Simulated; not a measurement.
# Single-point calculation of NbN

System: NbN (Fm-3m, 2 atoms in the cell).
Method: DFT PBE, scalar-relativistic, plane waves, PAW, spin-polarised.

The structure derives from an entry of the Crystallography Open Database. It belongs to a series of runs on one base structure; here: the base's level on the hybrids' mesh. Figures and captions count atoms from 1; the log counts them from 0 in places.

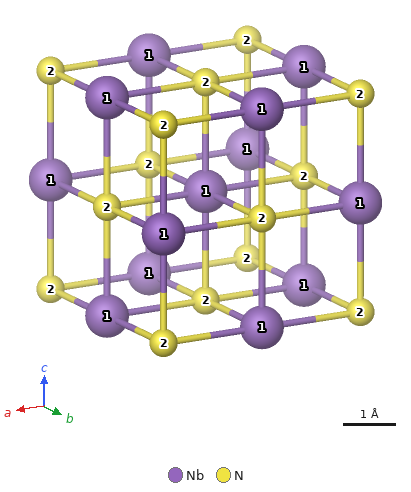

*The structure (ball-and-stick view of the cell 4 times as large as that of the calculation, set on its symmetry axes, seen at an oblique angle; atoms are numbered from 1 in the order of the input). An atom can appear more than once, as a periodic image.*

**Input**
```yaml
crystal:
  lattice:
    - [0.0, 2.1945007279, 2.1945007279]
    - [2.1945007279, 0.0, 2.1945007279]
    - [2.1945007279, 2.1945007279, 0.0]
  atoms:
    - { symbol: Nb, position: [0.5, 0.5, 0.5], spin: 0.05 }
    - { symbol: "N", position: [0.0, 0.0, 0.0] }
basis:
  ecutwfc: 420
  ecutrho_ratio: 4
kpoints:
  mp_grid: { grid: [8, 8, 8] }
hamiltonian:
  xc: pbe
scf:
  occupations: { method: gaussian, width: 0.05 }
  lower_state_search: "off"
output:
  forces: true
  stress: true
  eigenvalues: true
  populations: true
  write_density: true
  write_potential: true
  elf: true
  volumetric_format: npy
magnetization:
  spin_polarized: true
checkpoint:
  read: start.run
  write: ck
  compress: false
  write_wavefunctions: false
  write_every: 100000
```

Launched with:
```bash
dft run input.yaml --threads 4 --pin off --max-ram 8192MiB --backend cpu --events-out ev --progress --plain --runs-dir out
```

**Log**
```
Warning: checkpoint.read: spin seed differs: saved 3a86ac3deae6…, current 3af5e6871fa9…; the loaded state replaces the seed-built initial guess (but the starting_ns of a DFT+U solve that opens without the state's occupation matrices), so the run may converge into the producing seed's basin, or, where the symmetry group that follows from this deck's starting moments and starting_ns does not hold the saved magnetisation, lose that magnetisation at its first build. Where atoms have moved since the state was saved, this difference can also decide whether moments are moved with them. A self-consistent run of this deck without the state starts from its starting moments and, under a DFT+U term, its starting_ns
Engine: dft, aarch64-unknown-linux-gnu
Pseudopotentials: kind: paw
Pseudopotential: Nb, paw, valence charge 13, recommended cutoff 420 eV (normal), Nb.paw
Pseudopotential: N, paw, valence charge 5, recommended cutoff 420 eV (normal), N.paw
Functional definition: PBE
  parameter kappa = 0.804
  parameter beta = 0.06672455060314922
  exchange = pbe_x(kappa = kappa, mu = beta*pi^2/3)
  correlation = pbe_c(beta = beta)
Crystal: 2 atoms, lattice volume = 21.137 Å³
Basis set: ecut = 420 eV, 411 PW (Γ), exchange–correlation on 48×48×48 points (8 copies of the dense FFT grid, shifted against one another)
Bands: 14, of which v1, the nominal top of the filled ones, is band 9 counted from 1 (8 counted from 0)
Symmetry: 48 space group operations
Space group: Fm-3m (ITA 225), of the structure as read, at distance tolerance 2.8e-5 Å
Magnetic group: BNS 225.116 (UNI 1618), of the structure as read, at distance tolerance 2.8e-5 Å
k-points: 29 of 512
Non-local potential: Nb, projectors of the file, l = 0: 3, l = 1: 2, l = 2: 2, l = 3: 1
Non-local potential: N, projectors of the file, l = 0: 2, l = 1: 2, l = 2: 1
PAW form: soft (Blöchl's): semilocal exchange-correlation on the pseudo side does not see the compensation charge
PAW one-centre angular grid: Nb, 590 points (default); XC on 64 Gauss nodes
PAW one-centre angular grid: N, 110 points (default); XC on 64 Gauss nodes
Initial density: read from a saved state, or passed on in memory by an earlier SCF of this step, an earlier step, the calling program or the single point that the run made first
Stability of the state it starts from, as read at its close in the collinear treatment: not read negative (Ritz values of 1 − χ₀K, real part plus size of imaginary part, from 0.45 to 0.56, by its mixing steps under the symmetry group of the SCF that read it); its run was given moments
Starting moments: Σ|m| = 0.05 μB on 1 of 2 sites; this step starts from the density that it was given
Initial wavefunctions: pseudopotential atomic-orbital guess
Functional: x = pbe(κ = 0.804, μ = 0.2195149727645171), c = pbe(β = 0.06672455060314922)
iter 1 solved again at ethr=2.59e-6 eV; its pass at ethr=3.10e-3 eV (dr2=4.66e-4 eV) is discarded
SCF iter   1: F=—  HF=-4938.180445 eV  |F-HF|=—  |Δ(HF+E_count)|=         —  Δρ=6.01e-4 (↑6.01e-4 ↓6.01e-4)  dr2=3.52e-4  dr2_m=8.17e-12  M=0.000 μB ∫|m|=0.000 μB  β_m=0.30  ethr=2.59e-6  ⟨swp⟩=2.8  Hψ=5819  notcnv=0
preconditioner: auto → none  [insulator: Δε(μ)=0.079 eV  Ē_g=11.263 eV  σ=0.050 eV  W_gap=0.70  n_scr=8 (ndim 8)  ℏωp=25.5 eV  f_vac=0.000  D(μ)=1.16/eV (n_scr^D=14)  ε∞_Penn≈6.1]
SCF iter   2: F=—  HF=-4938.180365 eV  |F-HF|=—  |Δ(HF+E_count)|=   7.99e-5  Δρ=1.36e-4 (↑1.36e-4 ↓1.36e-4)  dr2=1.22e-5  dr2_m=5.33e-12  M=0.000 μB ∫|m|=0.000 μB  β_m=0.28  ethr=1.96e-6  ⟨swp⟩=2.1  Hψ=1028  notcnv=0
SCF iter   3: F=—  HF=-4938.180364 eV  |F-HF|=—  |Δ(HF+E_count)|=   9.98e-7  Δρ=5.95e-5 (↑5.95e-5 ↓5.95e-5)  dr2=1.70e-6  dr2_m=3.27e-12  M=0.000 μB ∫|m|=0.000 μB  β_m=0.49  ethr=6.79e-8  ⟨swp⟩=2.3  Hψ=1156  notcnv=0
SCF iter   4: F=-4938.180364 eV  HF=-4938.180364 eV  |F-HF|=5.28e-9  |Δ(HF+E_count)|=   2.12e-7  Δρ=1.57e-5 (↑1.57e-5 ↓1.57e-5)  dr2=7.41e-8  dr2_m=6.43e-13  M=0.000 μB ∫|m|=0.000 μB  ethr=5.56e-10  ⟨swp⟩=5.1  Hψ=4365  notcnv=0
WARN: the starting moments were not kept: the SCF closed with an absolute magnetisation of 9.7e-7 μB, where they sum to 0.05 μB in size (1 site). That is at most 0.1 of that sum. Measured as dr2_m measures the in/out step, that magnetisation stands 1.9e-13 eV from none, at or under the dr2_threshold of 1.0e-7 eV: it is no larger than a step whose dr2_m would equal this threshold. The system may hold no moment; this SCF shows only that its start led to no more than that. This SCF took its magnetisation from a saved state (the deck's checkpoint.read, a session's seed or a resume), or from the single point or search that the run made first, and not from the starting moments. Where the run's atoms have moved since that state, how it is taken is a key of its own (checkpoint.density_extrapolation: follow_atoms, where typed, takes the whole of its magnetisation to them with its atoms, but for some exceptions; the density_extrapolation keyword of a session's seed is the same key). To be rid of a resumed run's state, run its deck in a fresh run directory. To be rid of the state of a single point that the run made first, give starting moments in the input or, where a deck that gives them still makes one, type scf.lower_state_search: off. To try another start, run it without that state.
SCF 1 converged in 4 iterations: F = -4938.180364 eV  dr2 = 7.41e-8
  greatest PAW one-centre occupation: 0.998 electrons in one spin orbital (limit 2), on the Nb atom at site 0 (counted from 0), in its partial waves of l = 0
SCF converged after 4 iterations
Magnetization: 0.0000 μB (9.0000 up, 9.0000 down)
Absolute magnetization: 0.0000 μB (∫|ρ↑−ρ↓|, with the PAW one-centre terms)
Spin contamination: 0.0000 ħ² per cell (⟨S²⟩ above its minimum at these occupations)
Per-site moments (μB) at R_I (Å): [(4.954361295147358e-7, 0.9052315502587499), (4.814990174591065e-8, 0.9052315502587499)]
Free energy (F): -4938.180364 eV
Harris-Foulkes:  -4938.180364 eV  (|F-HF|=5.28e-9)
Internal energy: -4938.178888 eV  (E = F + TS)
E sigma→0 (E₀):  -4938.179626 eV
Entropy (-TS):   -0.001476 eV (-0.738 meV/atom)
Fermi energy:    20.703111 eV
--- Per-component energies (eV) ---
  E_band       = -8.728387
  E_kinetic    = 529.361203
  E_local      = -720.343441  (includes V_loc(G=0)·N_el)
  E_nonlocal   = 163.805801
  E_hartree    = 218.102646
  E_xc         = -237.482964
  E_vxc        = -291.952792  (∫ρ·V_xc dr)
  E_paw        = -3200.134404  (= ΣΔE_a)
  E_vpaw       = -125.804698  (= ΣTr[D̂ρ^β])
  E_aug_tail   = 0.000100  (compensation charges beyond the density's cutoff)
  E_ewald      = -1691.487830
  E_smearing   = -0.001476  (= −TS)
  E_closure    = 0.000000  (closes the sum)
  Σ components = -4938.180364   (vs F -4938.180364, Δ=0.00e0)
--- Forces (eV/Å), atoms counted from 1 ---
  atom   1  Nb     0.00000000     0.00000000    -0.00000000
  atom   2  N     -0.00000000     0.00000000     0.00000000
  max |Σ_I F_I| component: 2.55e-29 eV/Å
--- Stress (GPa, compression-positive) ---
        7.269836      -0.000000      -0.000000
        0.000000       7.269836      -0.000000
       -0.000000       0.000000       7.269836
  P = ⅓ Tr σ = 7.2698 GPa (72.698 kbar)
--- Band table (eV; the first three rows and the last of 58) ---
  k-point 0 ↑: bands = ["-35.7144", "-11.3765", "-11.3765", "-11.3765", "3.0443", "17.3345", "17.3345", "17.3345", "18.6516", "18.6516", "18.6516", "20.5317", "20.5317", "23.9275"]
  k-point 1 ↑: bands = ["-35.6944", "-11.5454", "-11.3902", "-11.3902", "3.3786", "15.9150", "16.2421", "16.2421", "19.1315", "19.1315", "19.3086", "21.8930", "21.8930", "24.7784"]
  k-point 2 ↑: bands = ["-35.6457", "-11.9341", "-11.4231", "-11.4231", "4.2175", "13.8530", "14.8342", "14.8342", "20.1663", "20.1857", "20.1857", "24.2857", "24.2857", "26.2614"]
  k-point 28 ↓: bands = ["-35.5307", "-11.9939", "-11.9939", "-11.7616", "4.3862", "13.9730", "14.6463", "14.6463", "20.5661", "20.5661", "23.4894", "24.1449", "25.2729", "32.4873"]
--- Löwdin populations: 2 sites ---
  site symbol       q [e]    m [muB]
     0     Nb     12.3044     0.0000
     1      N      5.6296     0.0000
  spilling = 0.003667 (of n_electrons = 18.000000)
```

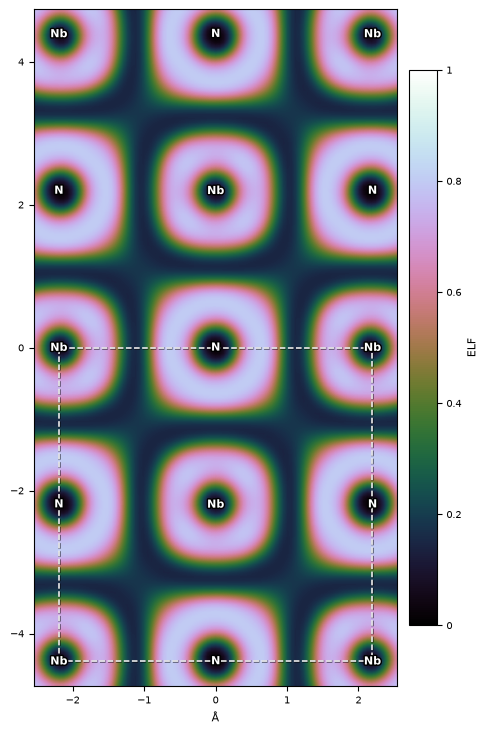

*ELF on the (100) plane of the conventional cell.*

The section cuts through Nb and N sites. Nb–N (2.19 Å): the ELF is about 0.15 at the midpoint (no shared pair; the contact is polar). The strong features right at Nb lie inside the PAW spheres (semicore, d or f shells) and say nothing about bonding. The fields are those of the smooth PAW valence density.

**Results in brief**

```tsv
quantity	value
outcome	converged
space group (tolerance 0.01 Å)	Fm-3m (225)
electrons treated	18
free energy	−4938.1804 eV
Fermi energy	20.703 eV
gap on the k-point mesh	none (metallic)
net moment of the cell	0.00 μB
integrated absolute moment	0.00 μB
pressure	7.27 GPa
largest force (length of the vector)	under 0.001 eV/Å
hardware	4 threads of Arm Neoverse V1, 24 GiB of memory available, shared host
wall time	0.65 s (CPU time 1.8 s)
peak memory	0.28 GiB
```

The program warns: some starting moments were not kept; the state was not tested for a lower one. The cell is under a pressure of 7.3 GPa at this level, so it is not at its equilibrium volume.
